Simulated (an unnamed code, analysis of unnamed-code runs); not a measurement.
**MgO (Fm-3m): V_O (F centre), q = +1**

One charge state (+1) of a vacancy in MgO (Fm-3m), run in a cell of 216 host atoms with 1 O taken out.

Program: the unnamed code. Level of theory: plane-wave PAW DFT, PBEsol; relaxation and single points of a defect supercell at fixed charge in a uniform background. Results are calculated unless marked as measured.

### 1. The structure

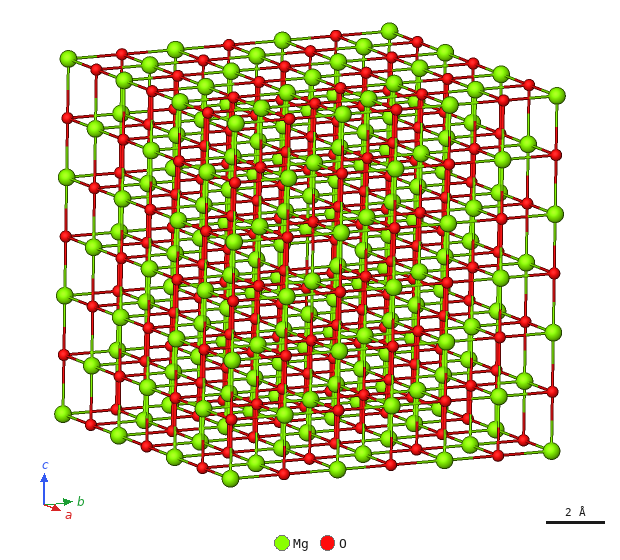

The cell as given, slightly off an axis (magnesium green, oxygen red). Some periodic images of atoms are drawn too.

The cell holds 215 atoms: 108 Mg and 107 O. Its edges and angles: a = 12.643 Å, b = 12.643 Å, c = 12.643 Å, α = 90.0°, β = 90.0°, γ = 90.0°. It derives from MgO (space group Fm-3m). Nearest the centre at fractional (0.500, 0.500, 0.500): Mg115 at 2.11 Å, Mg130 at 2.11 Å, Mg177 at 2.11 Å, Mg106 at 2.11 Å, Mg108 at 2.11 Å, Mg107 at 2.11 Å, O142 at 2.98 Å, O189 at 2.98 Å. The cell carries charge +1.

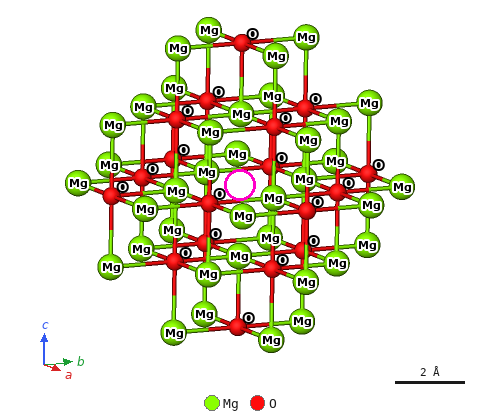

The atoms within 5 Å of the centre. A ring marks the centre wherever it is empty.

The host's dielectric constants go in as inputs: 3.25 for the electrons alone, 10.37 with the ions, computed on the host (DFPT, PBEsol).

The cell's shortest repeat is 12.6 Å.

The run is spin-polarised, with the moment locked to 1 μB.

### 2. Relaxing the atoms, PBEsol

Random displacements of about 0.05 Å break the site symmetry at the start, so that the relaxation can reach a distorted minimum if there is one. Forces are taken at the zone centre alone. The cell holds 1 electron fewer than the neutral one, with a uniform background that keeps it neutral on the whole. The electron count is odd, so at least one spin is unpaired; this run locks the moment at 1 μB.

File qp1_M1.relax_smeared/input.yaml:

```yaml
crystal:
  lattice:
    - [4.2144038, 0.0, 0.0]
    - [0.0, 4.2144038, 0.0]
    - [0.0, 0.0, 4.2144038]
  atoms:
    - { symbol: Mg, position: [0.0, 0.0, 0.0] }
    - { symbol: Mg, position: [0.0, 0.5, 0.5] }
    - { symbol: Mg, position: [0.5, 0.0, 0.5] }
    - { symbol: Mg, position: [0.5, 0.5, 0.0] }
    - { symbol: O, position: [0.0, 0.0, 0.5] }
    - { symbol: O, position: [0.0, 0.5, 0.0] }
    - { symbol: O, position: [0.5, 0.0, 0.0] }
    - { symbol: O, position: [0.5, 0.5, 0.5] }
  supercell: [3, 3, 3]
  defects: [{ vacancy: 111 }]
total_charge: 1
basis:
  ecutwfc: 420
  xc_grid: 2
hamiltonian:
  xc: pbesol
kpoints:
  mp_grid: { grid: [1, 1, 1] }
magnetization:
  spin_polarized: true
  initial_magnetization: 1
  spin_locking: { lock_magnetization: hard }
scf:
  occupations: { method: fermi_dirac, width: 0.01 }
  max_iter: 100
output:
  forces: true
  charged_corrections: { epsilon: 3.25, static_epsilon: 10.37 }
relax:
  f_tol: 0.01
  max_steps: 80
  random_displacement: { amplitude: 0.05, seed: 7 }
checkpoint:
  write: "../qp1_M1.relax_smeared.run"
  compress: false
  write_wavefunctions: true
  write_every: 100000
```

Launch:

```sh
> dft run input.yaml --threads 12 --pin off --max-ram 56524MiB --backend cuda --events-out ev --progress --plain --runs-dir out
```

Numbers of over 12 decimals in the logs are rounded to 6 here.

The log of the run:

```text
[... repeated set-up lines and file paths are left out, and long positions are rounded to six places ...]
Engine: dft, aarch64-unknown-linux-gnu
Pseudopotentials: kind: paw
Pseudopotential: Mg, paw, valence charge 10, recommended cutoff 420 eV (normal), Mg.paw
Pseudopotential: O, paw, valence charge 6, recommended cutoff 420 eV (normal), O.paw
Functional definition: PBEsol
  exchange = pbesol_x
  correlation = pbesol_c
[...]
Crystal: 215 atoms, lattice volume = 2021.027 Å³
Basis set: ecut = 420 eV, 39607 PW (Γ), exchange–correlation on 180×180×180 points (8 copies of the dense FFT grid, shifted against one another)
Bands: 1076, of which v1, the nominal top of the filled ones, is band 861 counted from 1 (860 counted from 0)
Symmetry: 1 space group operations
k-points: 1
Non-local potential: Mg, projectors of the file, l = 0: 3, l = 1: 2, l = 2: 1
Non-local potential: O, projectors of the file, l = 0: 2, l = 1: 2, l = 2: 1
PAW form: soft (Blöchl's): semilocal exchange-correlation on the pseudo side does not see the compensation charge
PAW frozen core: Mg, regenerated for the run's functional, and the local potential with it (the file was generated under x = pbe(κ = 0.804, μ = 0.219515), c = pbe(β = 0.066725))
PAW frozen core: O, regenerated for the run's functional, and the local potential with it (the file was generated under x = pbe(κ = 0.804, μ = 0.219515), c = pbe(β = 0.066725))
PAW one-centre angular grid: Mg, 110 points (default); XC on 64 Gauss nodes
PAW one-centre angular grid: O, 110 points (default); XC on 64 Gauss nodes
Initial density: superposition of atomic densities (chi_scale 0.1, normalization cell, long waves kept (reshape's long-wave potential 0.35 eV rms))
Starting moments: Σ|m| = 1 μB on 215 of 215 sites
Initial wavefunctions: pseudopotential atomic-orbital guess
[...]
Functional: x = pbesol(κ = 0.804, μ = 0.123457), c = pbesol(β = 0.046)
SCF iter   1: F=—  HF=-266843.619386 eV  |F-HF|=—  |Δ(HF+E_count)|=         —  Δρ=3.71e-2 (↑3.62e-2 ↓3.71e-2)  dr2=5.54e1  dr2_m=6.57e-2  M=1.000 μB ∫|m|=1.053 μB  β_m=0.30  ethr=3.10e-3  ⟨swp⟩=6.0  Hψ=9236  notcnv=0  defer=272
preconditioner: auto → Resta (q_TF=auto, 2.656 Å⁻¹)  ε∞=3.4  [insulator: Δε(μ)=0.627 eV  Ē_g=15.466 eV  σ=0.010 eV  W_gap=1.00  n_scr=618 (ndim 8)  ℏωp=24.2 eV  f_vac=0.000  D(μ)=0.00/eV (n_scr^D=0)  ε∞_Penn≈3.4]
spin=Collinear: Resta preconditioning applied to the charge; magnetization (m = ρ↑ − ρ↓) channel mixes plain (no charge-response kernel on spin).
SCF iter   2: F=—  HF=-266837.138274 eV  |F-HF|=—  |Δ(HF+E_count)|=    6.48e0  Δρ=2.55e-2 (↑2.49e-2 ↓2.55e-2)  dr2=2.82e1  dr2_m=3.74e-2  M=1.000 μB ∫|m|=1.051 μB  β_m=0.62  ethr=3.10e-3  ⟨swp⟩=2.0  Hψ=2485  notcnv=0  defer=422
[...]
SCF iter  10: F=-266835.998939 eV  HF=-266835.998939 eV  |F-HF|=3.17e-7  |Δ(HF+E_count)|=   2.99e-7  Δρ=2.84e-6 (↑2.74e-6 ↓2.84e-6)  dr2=4.60e-7  dr2_m=3.95e-10  M=1.000 μB ∫|m|=1.049 μB  ethr=1.45e-10  ⟨swp⟩=3.0  Hψ=3883  notcnv=0
SCF 1 converged in 10 iterations: F = -266835.998939 eV  dr2 = 4.60e-7
  greatest PAW one-centre occupation: 1.000 electrons in one spin orbital (limit 2), on the Mg atom at site 83 (counted from 0), in its partial waves of l = 0
relax step   1: F+E_penalty+E_count = -266835.99893866 eV  Δ(F+E_penalty+E_count) = +0.000e0 eV  max|allowed force component| = 2.179e0 eV/Å  Δτ_max = 0.0000 Å  (10 SCF iters, dr2 threshold 2.50e-6 eV, accepted)
[... the SCF cycles and remarks between the steps are left out from here to the last step ...]
relax step   2: F+E_penalty+E_count = -266838.56247434 eV  Δ(F+E_penalty+E_count) = -2.564e0 eV  max|allowed force component| = 6.263e-1 eV/Å  Δτ_max = 0.1355 Å  (6 SCF iters, dr2 threshold 1.00e-4 eV, accepted)
relax step   3: F+E_penalty+E_count = -266839.70386625 eV  Δ(F+E_penalty+E_count) = -1.141e0 eV  max|allowed force component| = 2.695e-2 eV/Å  Δτ_max = 0.0582 Å  (6 SCF iters, dr2 threshold 2.45e-5 eV, accepted)
relax step   4: F+E_penalty+E_count = -266839.70387223 eV  Δ(F+E_penalty+E_count) = -5.979e-6 eV  max|allowed force component| = 2.693e-2 eV/Å  Δτ_max = 0.0000 Å  (4 SCF iters, accepted)
[...]
SCF 5 converged in 5 iterations: F = -266839.704737 eV  dr2 = 5.94e-8
[...]
relax step   5: F+E_penalty+E_count = -266839.70473737 eV  Δ(F+E_penalty+E_count) = -8.651e-4 eV  max|allowed force component| = 1.423e-3 eV/Å  Δτ_max = 0.0027 Å  (5 SCF iters, accepted)
[...]
SCF converged after 5 iterations
[...]
- { symbol: O, position: [0.833194, 0.167114, 0.500054] }
    - { symbol: Mg, position: [0.667030, 0.000148, 0.666927] }
    - { symbol: Mg, position: [0.667042, 0.166707, 0.833497] }
    - { symbol: Mg, position: [0.833581, 0.000150, 0.833478] }
    - { symbol: Mg, position: [0.833599, 0.166707, 0.666939] }
    - { symbol: O, position: [0.666718, 0.000150, 0.833260] }
    - { symbol: O, position: [0.666462, 0.167190, 0.666356] }
    - { symbol: O, position: [0.833364, 0.000152, 0.666615] }
    - { symbol: O, position: [0.833351, 0.166957, 0.833246] }
    - { symbol: Mg, position: [0.667030, 0.333279, 5.467968412754386e-5] }
    - { symbol: Mg, position: [0.667636, 0.500150, 0.165569] }
    - { symbol: Mg, position: [0.833600, 0.333265, 0.166612] }
    - { symbol: Mg, position: [0.833777, 0.500151, 5.51551592026041e-5] }
    - { symbol: O, position: [0.666463, 0.333845, 0.167094] }
    - { symbol: O, position: [0.666936, 0.500151, 5.495839555850239e-5] }
    - { symbol: O, position: [0.833366, 0.333590, 5.326610767302866e-5] }
    - { symbol: O, position: [0.833196, 0.500150, 0.167016] }
    - { symbol: Mg, position: [0.666959, 0.333350, 0.333255] }
    - { symbol: Mg, position: [0.675128, 0.500152, 0.500051] }
    - { symbol: Mg, position: [0.834644, 0.332672, 0.500054] }
    - { symbol: Mg, position: [0.834645, 0.500150, 0.332576] }
    - { symbol: O, position: [0.665104, 0.335201, 0.500050] }
    - { symbol: O, position: [0.665108, 0.500150, 0.335103] }
    - { symbol: O, position: [0.833118, 0.333846, 0.333750] }
    - { symbol: O, position: [0.834893, 0.500150, 0.500052] }
    - { symbol: Mg, position: [0.666957, 0.333352, 0.666853] }
    - { symbol: Mg, position: [0.667635, 0.500152, 0.834542] }
    - { symbol: Mg, position: [0.833601, 0.333267, 0.833495] }
    - { symbol: Mg, position: [0.834643, 0.500151, 0.667530] }
    - { symbol: O, position: [0.666461, 0.333847, 0.833013] }
    - { symbol: O, position: [0.665106, 0.500151, 0.665001] }
    - { symbol: O, position: [0.833118, 0.333846, 0.666357] }
    - { symbol: O, position: [0.833195, 0.500152, 0.833091] }
    - { symbol: Mg, position: [0.667031, 0.667022, 5.369128900977656e-5] }
    - { symbol: Mg, position: [0.667043, 0.833593, 0.166609] }
    - { symbol: Mg, position: [0.833603, 0.667034, 0.166611] }
    - { symbol: Mg, position: [0.833582, 0.833575, 5.289746769250879e-5] }
    - { symbol: O, position: [0.666465, 0.666455, 0.167091] }
    - { symbol: O, position: [0.666719, 0.833358, 5.260840497765982e-5] }
    - { symbol: O, position: [0.833367, 0.666713, 5.362357939480047e-5] }
    - { symbol: O, position: [0.833353, 0.833345, 0.166858] }
    - { symbol: Mg, position: [0.666961, 0.666950, 0.333251] }
    - { symbol: Mg, position: [0.667635, 0.834637, 0.500052] }
    - { symbol: Mg, position: [0.834647, 0.667628, 0.500052] }
    - { symbol: Mg, position: [0.833601, 0.833594, 0.333168] }
    - { symbol: O, position: [0.665109, 0.665100, 0.500050] }
    - { symbol: O, position: [0.666463, 0.833113, 0.333744] }
    - { symbol: O, position: [0.833121, 0.666455, 0.333746] }
    - { symbol: O, position: [0.833194, 0.833190, 0.500052] }
    - { symbol: Mg, position: [0.666958, 0.666949, 0.666853] }
    - { symbol: Mg, position: [0.667042, 0.833591, 0.833497] }
    - { symbol: Mg, position: [0.833600, 0.667036, 0.833497] }
    - { symbol: Mg, position: [0.833599, 0.833593, 0.666939] }
    - { symbol: O, position: [0.666463, 0.666456, 0.833015] }
    - { symbol: O, position: [0.666463, 0.833111, 0.666357] }
    - { symbol: O, position: [0.833118, 0.666457, 0.666357] }
    - { symbol: O, position: [0.833351, 0.833346, 0.833247] }
```

It took 9.5 s on 1 × NVIDIA GB200 with 12 threads of Arm Neoverse V2, shared host; peak memory 3.9 GiB.

The steps of the relaxation:

```csv
step,energy less that of the first step (eV),largest force component (eV/Å)
1,0.0000,2.1788
2,-2.5635,0.6263
3,-3.7049,0.0269
4,-3.7049,0.0269
5,-3.7058,0.0014
```

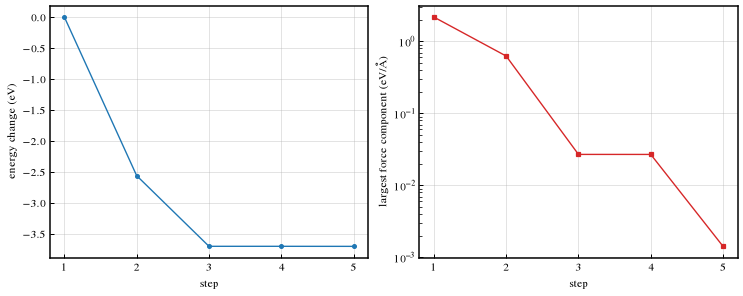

Energy and largest force along the relaxation.

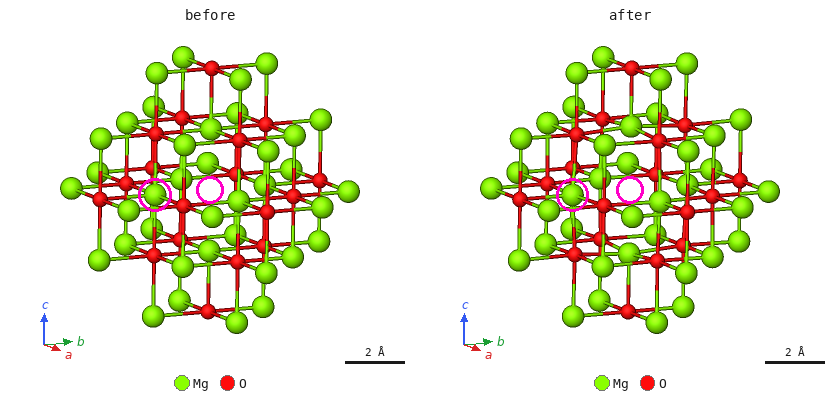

Before and after: the atoms that start within 5 Å of the centre. Mg107, which moves most, is ringed if it is among them. A ring with no atom in it marks the empty centre.

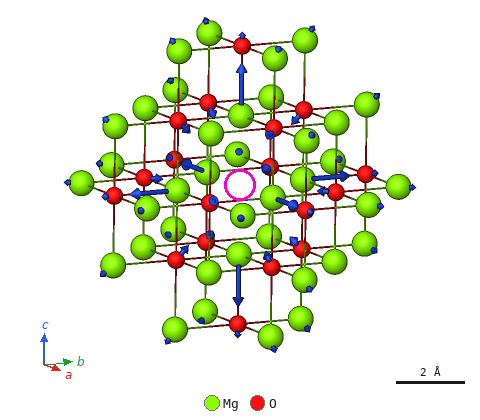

Displacements in the relaxation from the typed sites near the centre, exaggerated, the mean shift taken out; the longest in the cell stands for 0.11 Å. A ring marks the centre wherever it is empty.

The atoms that moved most (Å, from the sites as typed, ahead of the random displacement, the mean shift of all atoms taken out):

```csv
atom,dx,dy,dz,length
Mg107,0.000,-0.105,0.000,0.105
Mg106,-0.105,0.000,0.000,0.105
Mg108,0.000,0.000,-0.105,0.105
Mg177,0.105,0.000,0.000,0.105
Mg130,0.000,0.105,0.000,0.105
Mg115,0.000,0.000,0.105,0.105
O110,0.022,0.000,0.022,0.031
O180,-0.022,0.022,0.000,0.031
```

The largest force component ends at 0.0014 eV/Å, within the tolerance of 0.01 eV/Å. The energy fell by 3.71 eV, counted from the randomly displaced start.

Neighbours of the ideal centre at the end:

```csv
atom,distance (Å)
Mg106,2.210
Mg107,2.210
Mg108,2.212
Mg115,2.213
Mg130,2.214
Mg177,2.214
O109,2.947
O110,2.947
O111,2.947
O117,2.948
O118,2.948
O132,2.949
O180,2.949
O134,2.950
O181,2.950
O142,2.951
```

### 3. Single point on the relaxed structure

This run also reports how far each state near the gap is spread, and the spin density at the nuclei.

File qp1_M1.point/input.yaml:

```yaml
crystal:
  checkpoint: "../qp1_M1.relax_smeared.run"
  host: checkpoint
total_charge: 1
basis:
  ecutwfc: 420
  xc_grid: 2
hamiltonian:
  xc: pbesol
kpoints:
  mp_grid: { grid: [1, 1, 1] }
magnetization:
  spin_polarized: true
  initial_magnetization: 1
  spin_locking: { lock_magnetization: hard }
scf:
  occupations: { method: fermi_dirac, width: 0.01 }
  max_iter: 100
output:
  forces: true
  eigenvalues: true
  charged_corrections:
    epsilon: 3.25
    static_epsilon: 10.37
    defect_position: [0.5, 0.5, 0.5]
  eigenstates: { localisation: true }
  populations: true
  efg: {}
  band_densities: [{ bands: [v1, v1] }, { bands: [c1, c1] }]
  write_density: true
  write_potential: true
  volumetric_format: npy
checkpoint:
  read: "../qp1_M1.relax_smeared.run"
  write: "../qp1_M1.point.run"
  compress: false
  write_wavefunctions: false
  write_every: 100000
```

The log of the run:

```text
Warning: the atoms were moved onto the symmetric positions of the space group found under crystal.symmetry.tolerance 1.0e-5 (fractional; no operation is sought that the atoms, as they stand in a round [...]
Warning: checkpoint.read: the run can stay near the saved state's solution: 168 site(s) moved relative to the saved geometry (max |Δs| = 4.673e-6 fractional); the SCF starts from the saved state under [...]
[...]
SCF 1 converged in 3 iterations: F = -266839.704738 eV  dr2 = 1.68e-9
[...]
SCF converged after 3 iterations
[...]
spilling = 0.009609 (of n_electrons = 1721.000000)
--- Band densities, each state counted as filled ---
[...]
```

Run time: 9.7 s. Hardware: 1 × NVIDIA GB200 with 12 threads; peak memory 2.5 GiB.

States next to the filling edge at the first k-point, on the run's own zero (eigenstates.tsv). The participation number counts the atoms that a state is spread over, of 215; bands count from 0.

```csv
spin,band,energy (eV),occupation,participation,largest share on,share
down,854,7.655,1.00,67.1,O78,0.03
down,855,7.655,1.00,73.9,O77,0.03
down,856,7.655,1.00,69.7,O55,0.03
down,857,7.954,1.00,112.5,O6,0.01
down,858,7.954,1.00,112.1,O13,0.01
down,859,7.954,1.00,113.0,O7,0.01
down,860,11.148,0.00,15.3,Mg106,0.10
down,861,12.787,0.00,203.4,Mg106,0.01
down,862,14.285,0.00,84.6,Mg106,0.04
down,863,14.285,0.00,84.4,Mg108,0.05
down,864,14.285,0.00,84.5,Mg107,0.04
up,855,7.654,1.00,79.2,O45,0.02
up,856,7.654,1.00,68.9,O55,0.03
up,857,7.953,1.00,112.0,O7,0.01
up,858,7.953,1.00,112.0,O5,0.01
up,859,7.953,1.00,111.2,O30,0.01
up,860,9.845,1.00,14.2,Mg106,0.10
up,861,12.713,0.00,213.9,O5,0.01
up,862,14.041,0.00,32.8,Mg106,0.08
up,863,14.041,0.00,31.8,Mg107,0.09
up,864,14.041,0.00,34.5,Mg108,0.08
up,865,14.502,0.00,136.0,O79,0.02
```

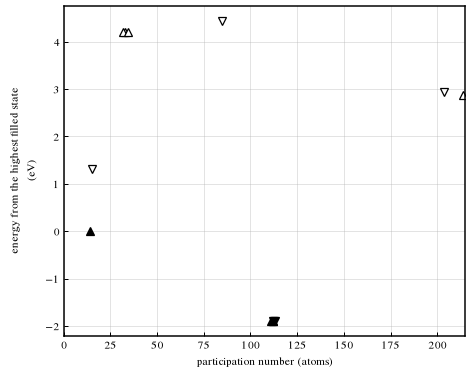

States next to the filling edge at the first k-point: energy against spread. Filled marks are occupied, open marks empty; triangles up and down are the spins.

Under PBEsol at the zone centre alone, the highest filled state is spin up, spread over 14 of 215 atoms, and the lowest empty one, 1.30 eV above it, is spin down, spread over 15 of 215 atoms.

The atoms' spheres hold 0.26 of the 1 μB, none over 0.02 μB.

Isotropic hyperfine couplings from the contact spin densities (Fermi contact term with core polarisation, no dipolar part), the largest:

```csv
atom,isotope,distance from the centre (Å),contact spin density (e/Å³),A (MHz)
O109,17O,2.95,0.144,-12.9
O110,17O,2.95,0.144,-12.9
O111,17O,2.95,0.144,-12.9
O117,17O,2.95,0.144,-12.9
O118,17O,2.95,0.144,-12.9
O132,17O,2.95,0.144,-12.9
O134,17O,2.95,0.144,-12.9
O142,17O,2.95,0.144,-12.9
O180,17O,2.95,0.144,-12.9
O181,17O,2.95,0.144,-12.9
```

From the caveats of place-levels on the PBEsol run of this state at the zone centre alone, each cut to its opening words:

- charge +1 (1 μB): its only k-point is the zone centre, where a defect's energies can be off by tenths of an eV or more
- charge +1 (1 μB): flagged: stability check not made

### 4. What came out

| Property | Result |
| --- | --- |
| charge | +1 |
| total moment | 1.00 μB, locked in the input |
| energy gained in the first finished relaxation of this state as set up | 3.71 eV, from the randomly displaced start |
| largest displacement from the ideal sites | 0.11 Å |
| atoms nearest to the centre | Mg 2.21, Mg 2.21, Mg 2.21, Mg 2.21, Mg 2.21, Mg 2.21 Å |
| highest filled state at the first k-point | spin up, spread over 14 of 215 atoms |
| lowest empty state at the first k-point | 1.30 eV above it, spin down, spread over 15 of 215 atoms |
| largest contact hyperfine coupling | -12.9 MHz (17O, O109) |

At charge +1 the cell relaxes by 3.71 eV from its start (a figure that depends in part on that start) in its first finished relaxation; after the last one (PBEsol) atoms stand up to 0.11 Å from the ideal sites; at the first k-point the highest filled state is spread over 14 of 215 atoms and the lowest empty one lies 1.30 eV above it. place-levels (PBEsol) holds charge +1 at 1 μB. The energy fell by 3.706 eV from the randomly displaced start; against the sites as typed, Mg107 ends farthest off, by 0.11 Å, once the mean shift is taken out. Against a neutral run at the same places, place-levels reads the difference in charge as narrow (1.68 Å where it is widest against the cell, wide from 2.19 Å); the carrier so read can be that of either run. Limits: PBEsol makes the gap too small and tends to spread out bound carriers.

[Logs are printed without paths, hosts, clocks, repeated set-up lines and the standing remarks that a program may print on its own settings, such as how far it seeks lower states.]

[Hosts, paths, dates, database ids (printed as entryN), source tags and the programs' standing remarks are cut or masked in the printed files.]

[A defect's name tells the site on which it was built; relaxed atoms can leave that site.]

[For some hosts the program warned that the k-mesh of the response run may be too coarse for force constants and the static dielectric constant; such warnings are not shown here.]
